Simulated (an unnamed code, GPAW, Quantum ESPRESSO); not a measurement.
# Angle-resolved view of monolayer LiC12, part 6 of 8

Aim: the bands that angle-resolved photoemission would see on monolayer LiC12, and the vacuum level.

unnamed code, Quantum ESPRESSO 7.5 and GPAW 26.7.0; DFT, LDA, plane-wave PAW, default files, scalar-relativistic (the session's first sound run).

So far, work function, upper face (eV): step 3 (relaxing the atoms, LDA) 3.63; step 4 (bands by layer, LDA) 3.63; step 6 (Quantum ESPRESSO: planar potential) 3.64.

### Step 8. Quantum ESPRESSO: bands

Level of this step: DFT, LDA, plane waves, ultrasoft GBRV pseudopotentials, scalar-relativistic (Quantum ESPRESSO).

The bands are solved at chosen points on the fixed potential, and their plane-wave coefficients give each state's share by layer.

Input file bands.in:

```
&control
  calculation = 'bands'
  prefix = 'pes'
  outdir = './tmp'
  pseudo_dir = './pp'
  verbosity = 'high'
/
&system
  ibrav = 0
  nat = 13
  ntyp = 2
  ecutwfc = 40.0
  ecutrho = 200.0
  occupations = 'smearing'
  nbnd = 37
  smearing = 'fd'
  degauss = 0.00367
/
&electrons
  conv_thr = 7.8e-08
  mixing_beta = 0.3
  electron_maxstep = 120
  mixing_mode = 'local-TF'
  diago_full_acc = .true.
/
ATOMIC_SPECIES
C 12.0110 c_lda_v1.2.uspp.F.UPF
Li 6.9400 li_lda_v1.4.uspp.F.UPF
CELL_PARAMETERS angstrom
 4.251004061 -0.000000000 -0.000000000
 -2.125502031 3.681477509 -0.000000000
 -0.000000000 -0.000000000 18.716847361
ATOMIC_POSITIONS crystal
C 1.000000000 0.333346975 0.593711527
C 0.333346975 -0.000000000 0.593711527
C 0.666653026 0.666653026 0.593711527
C 1.000000000 0.666653026 0.593711527
C 0.666653026 -0.000000000 0.593711527
C 0.333346975 0.333346975 0.593711527
Li -0.000000000 0.000000000 0.500000000
C 1.000000000 0.666653026 0.406288473
C 0.666653026 0.000000000 0.406288473
C 0.333346975 0.333346975 0.406288473
C 1.000000000 0.333346975 0.406288473
C 0.333346975 0.000000000 0.406288473
C 0.666653026 0.666653026 0.406288473
K_POINTS crystal
38
 0.33333333 0.33333333 0.00000000 1
 0.31250000 0.31250000 0.00000000 1
 0.29166667 0.29166667 0.00000000 1
 0.27083333 0.27083333 0.00000000 1
 0.25000000 0.25000000 0.00000000 1
 0.22916667 0.22916667 0.00000000 1
 ! [... 30 more points ...]
 0.37500000 0.25000000 0.00000000 1
 0.35416667 0.29166667 0.00000000 1
```

Run with:

```
OMP_NUM_THREADS=1 mpirun -n 4 pw.x -nk 4 -in bands.in > bands.out
```

Log:

```text
[banner, memory and clock lines left out]
Program PWSCF v.7.5 starts

          URL

     Atomic positions and unit cell read from directory:
     ./tmp/pes.save/

     Message from routine setup:
     using ibrav=0 with symmetry is DISCOURAGED, use correct ibrav instead

     G-vector sticks info

     bravais-lattice index     =            0
     lattice parameter (alat)  =       8.0332  a.u.
     unit-cell volume          =    1976.7101 (a.u.)^3
     number of atoms/cell      =           13
     number of atomic types    =            2
     number of electrons       =        51.00
     number of Kohn-Sham states=           37
     kinetic-energy cutoff     =      40.0000  Ry
     charge density cutoff     =     200.0000  Ry
     Exchange-correlation=  SLA  PZ   NOGX NOGC
                           (   1   1   0   0   0   0   0)

     celldm(1)=   8.033233  celldm(2)=   0.000000  celldm(3)=   0.000000
     celldm(4)=   0.000000  celldm(5)=   0.000000  celldm(6)=   0.000000

     crystal axes: (cart. coord. in units of alat)
               a(1) = (   1.000000  -0.000000  -0.000000 )
               a(2) = (  -0.500000   0.866025  -0.000000 )
               a(3) = (  -0.000000  -0.000000   4.402924 )

     reciprocal axes: (cart. coord. in units 2 pi/alat)
               b(1) = (  1.000000  0.577350  0.000000 )
               b(2) = (  0.000000  1.154701  0.000000 )
               b(3) = (  0.000000  0.000000  0.227122 )

     PseudoPot. # 1 for C  read from file:
     ./pp/c_lda_v1.2.uspp.F.UPF
     Pseudo is Ultrasoft + core correction, Zval =  4.0
     Generated by new atomic code, or converted to UPF format
     Using radial grid of  721 points,  4 beta functions with:
                l(1) =   0
                l(2) =   0
                l(3) =   1
                l(4) =   1
     Q(r) pseudized with  8 coefficients,  rinner =    1.100   1.100   1.100

     PseudoPot. # 2 for Li read from file:
     ./pp/li_lda_v1.4.uspp.F.UPF
     Pseudo is Ultrasoft, Zval =  3.0
     Generated by new atomic code, or converted to UPF format
     Using radial grid of  751 points,  5 beta functions with:
                l(1) =   0
                l(2) =   0
                l(3) =   0
                l(4) =   1
                l(5) =   1
     Q(r) pseudized with 10 coefficients,  rinner =    1.150   1.150   1.150

     atomic species   valence    mass     pseudopotential
     C                 4.00    12.01100     C ( 1.00)
     Li                3.00     6.94000     Li( 1.00)

     24 Sym. Ops., with inversion, found

                                    s                        frac. trans.

      isym =  1     identity

 cryst.   s( 1) = (     1          0          0      )
                  (     0          1          0      )
                  (     0          0          1      )

 cart.    s( 1) = (  1.0000000 -0.0000000  0.0000000 )
                  (  0.0000000  1.0000000  0.0000000 )
                  (  0.0000000  0.0000000  1.0000000 )

      isym =  2     180 deg rotation - cart. axis [0,0,1]

 cryst.   s( 2) = (    -1          0          0      )
                  (     0         -1          0      )
                  (     0          0          1      )

 cart.    s( 2) = ( -1.0000000  0.0000000  0.0000000 )
                  (  0.0000000 -1.0000000  0.0000000 )
                  (  0.0000000  0.0000000  1.0000000 )

      isym =  3     180 deg rotation - cart. axis [0,1,0]

 cryst.   s( 3) = (    -1          0          0      )
                  (     1          1          0      )
                  (     0          0         -1      )

 cart.    s( 3) = ( -1.0000000 -0.0000000  0.0000000 )
                  (  0.0000000  1.0000000  0.0000000 )
                  (  0.0000000  0.0000000 -1.0000000 )

      isym =  4     180 deg rotation - cart. axis [1,0,0]

 cryst.   s( 4) = (     1          0          0      )
                  (    -1         -1          0      )
                  (     0          0         -1      )

 cart.    s( 4) = (  1.0000000  0.0000000  0.0000000 )
                  (  0.0000000 -1.0000000  0.0000000 )
                  (  0.0000000  0.0000000 -1.0000000 )

      isym =  5      60 deg rotation - cryst. axis [0,0,1]

 cryst.   s( 5) = (     1          1          0      )
[...]
cart.    s( 5) = (  0.5000000 -0.8660254  0.0000000 )
[...]
isym =  6      60 deg rotation - cryst. axis [0,0,-1]

 cryst.   s( 6) = (     0         -1          0      )
[...]
cart.    s( 6) = (  0.5000000  0.8660254  0.0000000 )
[...]
isym =  7     120 deg rotation - cryst. axis [0,0,1]

 cryst.   s( 7) = (     0          1          0      )
[...]
cart.    s( 7) = ( -0.5000000 -0.8660254  0.0000000 )
[...]
isym =  8     120 deg rotation - cryst. axis [0,0,-1]

 cryst.   s( 8) = (    -1         -1          0      )
[...]
cart.    s( 8) = ( -0.5000000  0.8660254  0.0000000 )
[...]
isym =  9     180 deg rotation - cryst. axis [1,-1,0]

 cryst.   s( 9) = (     0         -1          0      )
[...]
cart.    s( 9) = (  0.5000000 -0.8660254  0.0000000 )
[...]
isym = 10     180 deg rotation - cryst. axis [2,1,0]

 cryst.   s(10) = (     1          1          0      )
[...]
cart.    s(10) = (  0.5000000  0.8660254  0.0000000 )
[...]
isym = 11     180 deg rotation - cryst. axis [0,1,0]

 cryst.   s(11) = (    -1         -1          0      )
[...]
cart.    s(11) = ( -0.5000000 -0.8660254  0.0000000 )
[...]
isym = 12     180 deg rotation - cryst. axis [1,1,0]

 cryst.   s(12) = (     0          1          0      )
[...]
cart.    s(12) = ( -0.5000000  0.8660254  0.0000000 )
[...]
isym = 13     inversion

 cryst.   s(13) = (    -1          0          0      )
[...]
cart.    s(13) = ( -1.0000000  0.0000000  0.0000000 )
[...]
isym = 14     inv. 180 deg rotation - cart. axis [0,0,1]

 cryst.   s(14) = (     1          0          0      )
[...]
cart.    s(14) = (  1.0000000 -0.0000000  0.0000000 )
[...]
isym = 15     inv. 180 deg rotation - cart. axis [0,1,0]

 cryst.   s(15) = (     1          0          0      )
[...]
cart.    s(15) = (  1.0000000  0.0000000  0.0000000 )
[...]
isym = 16     inv. 180 deg rotation - cart. axis [1,0,0]

 cryst.   s(16) = (    -1          0          0      )
[...]
k(   13) = (   0.0833333   0.1443376   0.0000000), wk =   0.0526316
        k(   14) = (   0.0625000   0.1082532   0.0000000), wk =   0.0526316
        k(   15) = (   0.0416667   0.0721688   0.0000000), wk =   0.0526316
        k(   16) = (   0.0208333   0.0360844   0.0000000), wk =   0.0526316
[...]
cryst. coord.
[...]
k(   31) = (   0.5000000  -0.0000000   0.0000000), wk =   0.0526316
        k(   32) = (   0.4791667   0.0416667   0.0000000), wk =   0.0526316
        k(   33) = (   0.4583333   0.0833333   0.0000000), wk =   0.0526316
        k(   34) = (   0.4375000   0.1250000   0.0000000), wk =   0.0526316
        k(   35) = (   0.4166667   0.1666667   0.0000000), wk =   0.0526316
        k(   36) = (   0.3958333   0.2083333   0.0000000), wk =   0.0526316
        k(   37) = (   0.3750000   0.2500000   0.0000000), wk =   0.0526316
        k(   38) = (   0.3541667   0.2916667   0.0000000), wk =   0.0526316

     Dense  grid:    94323 G-vectors     FFT dimensions: (  40,  40, 160)

     Smooth grid:    67487 G-vectors     FFT dimensions: (  36,  36, 144)

     The potential is recalculated from file :
     ./tmp/pes.save/charge-density

     negative rho (up, down):  4.478E-04 0.000E+00
     Starting wfcs are   53 randomized atomic wfcs

     Band Structure Calculation
     Davidson diagonalization with overlap

     Computing kpt #:     1  of    10 on this pool
     c_bands:  1 eigenvalues not converged

     Computing kpt #:     2  of    10 on this pool

     Computing kpt #:     3  of    10 on this pool

     Computing kpt #:     4  of    10 on this pool
     c_bands:  1 eigenvalues not converged

     Computing kpt #:     5  of    10 on this pool

     Computing kpt #:     6  of    10 on this pool

     Computing kpt #:     7  of    10 on this pool
     c_bands:  1 eigenvalues not converged

     Computing kpt #:     8  of    10 on this pool
     c_bands:  1 eigenvalues not converged

     Computing kpt #:     9  of    10 on this pool

     Computing kpt #:    10  of    10 on this pool

     ethr =  1.53E-10,  avg # of iterations = 77.8

     End of band structure calculation

          k = 0.3333 0.5774 0.0000 (  8460 PWs)   bands (ev):

   -45.5850 -17.3122 -17.2964 -17.1852 -17.1852 -17.0603 -17.0603  -9.9552
    -9.9552  -9.8794  -9.8794  -9.8618  -9.8365  -6.1762  -6.1762  -6.1200
    -6.1200  -6.0790  -6.0587  -5.6676  -5.6676  -5.5262  -5.0339  -4.7310
    -4.7310   4.0039   4.0039   4.3340   4.7100   4.7649   4.7649   5.7791
     5.7791   6.5691   7.3426   7.3754   7.3754

          k = 0.3125 0.5413 0.0000 (  8456 PWs)   bands (ev):

   -45.5850 -17.5446 -17.4775 -17.0937 -17.0187 -17.0159 -16.8924 -10.2265
   -10.1618 -10.1484 -10.1183  -9.3714  -9.3161  -6.3070  -6.2377  -6.2137
    -6.1843  -5.9733  -5.9524  -5.9331  -5.4851  -5.3904  -5.2188  -4.6999
    -4.5495   3.6864   3.9070   4.4321   4.4756   4.7428   5.3256   5.5527
     5.9856   6.6095   6.9832   7.3545   7.3723

          k = 0.2917 0.5052 0.0000 (  8452 PWs)   bands (ev):

   -45.5850 -17.8309 -17.7533 -16.9106 -16.8446 -16.8275 -16.7055 -10.4864
   -10.4163 -10.4061 -10.3740  -8.8188  -8.7645  -6.5082  -6.4190  -6.3737
    -6.3482  -6.2496  -5.7959  -5.7549  -5.5231  -5.2792  -5.2001  -4.5128
    -4.3485   3.3674   3.6214   4.1328   4.1793   5.2393   5.3874   5.8931
     6.2179   6.6047   6.6757   7.0749   7.4676

          k = 0.2708 0.4691 0.0000 (  8464 PWs)   bands (ev):

   -45.5850 -18.1011 -18.0203 -16.7058 -16.6413 -16.6203 -16.5000 -10.7332
   -10.6590 -10.6510 -10.6173  -8.2653  -8.2120  -6.7627  -6.6589  -6.5976
    -6.5717  -6.5364  -5.8251  -5.6009  -5.5614  -5.0526  -4.9885  -4.2908
    -4.1287   3.0497   3.3185   3.8317   3.8789   5.0081   5.9506   6.1450
     6.4754   6.5610   6.5626   6.9876   7.6066

          k = 0.2500 0.4330 0.0000 (  8464 PWs)   bands (ev):

[...]
6.5474   6.7562   7.0503   7.0922   7.5449

          k = 0.2292 0.3969 0.0000 (  8464 PWs)   bands (ev):

[...]
6.9739   7.0568   7.1193   7.5694   7.6395

          k = 0.2083 0.3608 0.0000 (  8466 PWs)   bands (ev):

[...]
6.8073   7.3200   7.3728   7.5998   7.9163

          k = 0.1875 0.3248 0.0000 (  8462 PWs)   bands (ev):

[...]
6.6155   7.0582   7.6985   7.9346   7.9953

          k = 0.1667 0.2887 0.0000 (  8428 PWs)   bands (ev):

[...]
6.4296   6.8210   8.0153   8.0265   8.0492

          k = 0.1458 0.2526 0.0000 (  8430 PWs)   bands (ev):

[...]
6.2585   6.6106   8.0276   8.0803   8.3450

          k = 0.1250 0.2165 0.0000 (  8408 PWs)   bands (ev):

[...]
6.1060   6.4277   8.0279   8.0957   8.5212

          k = 0.1042 0.1804 0.0000 (  8406 PWs)   bands (ev):

[...]
5.9740   6.2726   8.0171   8.0964   8.4114

          k = 0.0833 0.1443 0.0000 (  8412 PWs)   bands (ev):

[...]
5.8641   6.1456   7.9975   8.0850   8.2967

          k = 0.0625 0.1083 0.0000 (  8408 PWs)   bands (ev):

[...]
5.7774   6.0467   7.9735   8.0666   8.2026

          k = 0.0417 0.0722 0.0000 (  8391 PWs)   bands (ev):

[...]
5.7148   5.9760   7.9506   8.0473   8.1046

          k = 0.0208 0.0361 0.0000 (  8371 PWs)   bands (ev):

[...]
5.6769   5.9335   7.9341   7.9727   8.0327

[...]
k = 0.5000 0.2887 0.0000 (  8450 PWs)   bands (ev):

[...]
6.2441   6.4960   6.5250   6.9096   7.0390

          k = 0.4792 0.3248 0.0000 (  8448 PWs)   bands (ev):

[...]
6.2102   6.5125   6.5440   6.9240   7.0488

          k = 0.4583 0.3608 0.0000 (  8442 PWs)   bands (ev):

[...]
6.1143   6.5585   6.5949   6.9668   7.0756

          k = 0.4375 0.3969 0.0000 (  8434 PWs)   bands (ev):

[...]
5.9658   6.6308   6.6713   7.0373   7.1010

          k = 0.4167 0.4330 0.0000 (  8452 PWs)   bands (ev):

[...]
5.8712   6.7292   6.7717   7.0739   7.1348

          k = 0.3958 0.4691 0.0000 (  8446 PWs)   bands (ev):

[...]
5.9197   6.8539   6.8957   6.9638   7.2578

          k = 0.3750 0.5052 0.0000 (  8436 PWs)   bands (ev):

   -45.5850 -17.5518 -17.5104 -17.4655 -17.3382 -16.5521 -16.4549 -11.0058
   -10.9424  -9.3868  -9.3348  -9.3161  -9.2923  -6.4367  -6.3811  -6.1237
    -6.1200  -6.0776  -6.0571  -5.9391  -5.8675  -5.2620  -5.0327  -4.9215
    -4.0973   2.9290   3.6170   4.6161   4.7756   5.2906   5.3067   5.4413
     5.9497   6.7873   7.0047   7.0425   7.3514

          k = 0.3542 0.5413 0.0000 (  8446 PWs)   bands (ev):

   -45.5850 -17.4256 -17.3893 -17.3351 -17.2090 -16.8934 -16.7903 -10.4710
   -10.4082  -9.6744  -9.6151  -9.6010  -9.5742  -6.3067  -6.2522  -6.1158
    -6.0720  -6.0674  -6.0345  -5.8211  -5.7371  -5.2693  -5.1303  -4.8922
    -4.4467   3.4930   4.1734   4.3156   4.5282   5.0167   5.0435   5.5978
     5.9192   6.6270   7.1807   7.2075   7.3565

     XML data file, pseudopotentials, collected wavefunctions

```

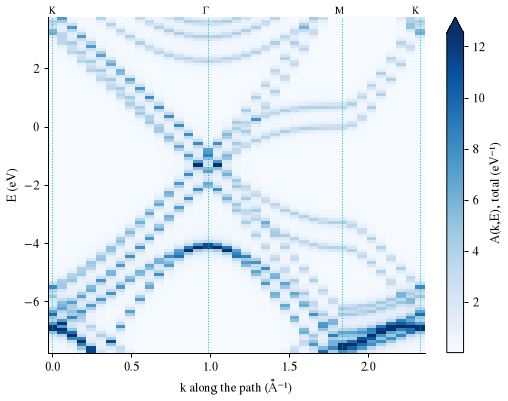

A(k,E), total over k along the path and E. Zero: Fermi level.

Peaks of A(k,E) at the labelled points: for each region the eleven nearest the zero at most, each over 6 % of that point's highest, and the highest may be left out; weight and spread sum the levels within three half widths or 0.3 eV, so near peaks share levels. Peaks of the spectral function, the first 40 of 63 rows:

```csv
point,weight on,E (eV),A (1/eV),weight near the peak,rms spread of levels (eV)
K,total,-6.9,19.31,6,0.044
K,total,-6.44,9.773,3,0.067
K,total,-5.82,4.819,1,0
K,total,-5.52,8.313,3,0.143
K,total,3.22,8.293,2,0
K,total,3.56,4.837,1,0
K,top,-6.9,8.581,2.678,0.044
K,top,-6.44,3.058,0.907,0.067
K,top,-5.82,1.596,0.329,0
K,top,-5.52,2.792,0.999,0.142
K,top,3.22,2.413,0.579,0
K,top,3.56,1.501,0.309,0
K,middle,-6.94,0.172,0.04,0.038
K,middle,-6.44,1.038,0.33,0.064
K,middle,-5.82,0.191,0.038,0
K,middle,-5.52,0.256,0.098,0.148
K,middle,3.22,0.91,0.224,0
K,middle,3.56,0.348,0.073,0
Γ,total,-4.1,15.65,4,0.008
Γ,total,-2,8.19,2,0
Γ,total,-1.48,8.418,2,0
Γ,total,-1.04,9.392,4,0.098
Γ,total,-0.84,9.236,4,0.098
Γ,total,2.26,4.05,1,0
Γ,total,3.06,4.096,1,0
Γ,total,3.56,4.07,1,0
Γ,top,-4.1,7.113,1.819,0.008
Γ,top,-2,2.365,0.575,0
Γ,top,-1.48,2.582,0.611,0
Γ,top,-1.04,3.15,1.348,0.098
Γ,top,-0.84,3.114,1.348,0.098
Γ,top,2.26,1.349,0.334,0
Γ,top,3.06,1.611,0.403,0
Γ,middle,-2,1.043,0.26,0
Γ,middle,-1.5,0.728,0.176,0
Γ,middle,-1.04,0.282,0.107,0.098
Γ,middle,-0.84,0.248,0.107,0.098
Γ,middle,2.26,0.89,0.223,0
Γ,middle,3.56,0.304,0.076,0
M,total,-7.52,17.29,6,0.084
```

Levels are drawn here with a half width of 0.08 eV, so heights of A(k,E) don't compare between steps with other widths.

(Part 6 of 8 ends here.)

[Logs are printed without paths, hosts, clocks, repeated set-up lines and the standing remarks that a program may print on its own settings, such as how far it seeks lower states.]

[Hosts, paths, dates, database ids (printed as entryN), source tags and the programs' standing remarks are cut or masked in the printed files.]

[Maps of the electrostatic potential energy from the unnamed code leave out the sawtooth potential of an applied field or a dipole correction, so their vacuum need not be flat; work functions include it.]
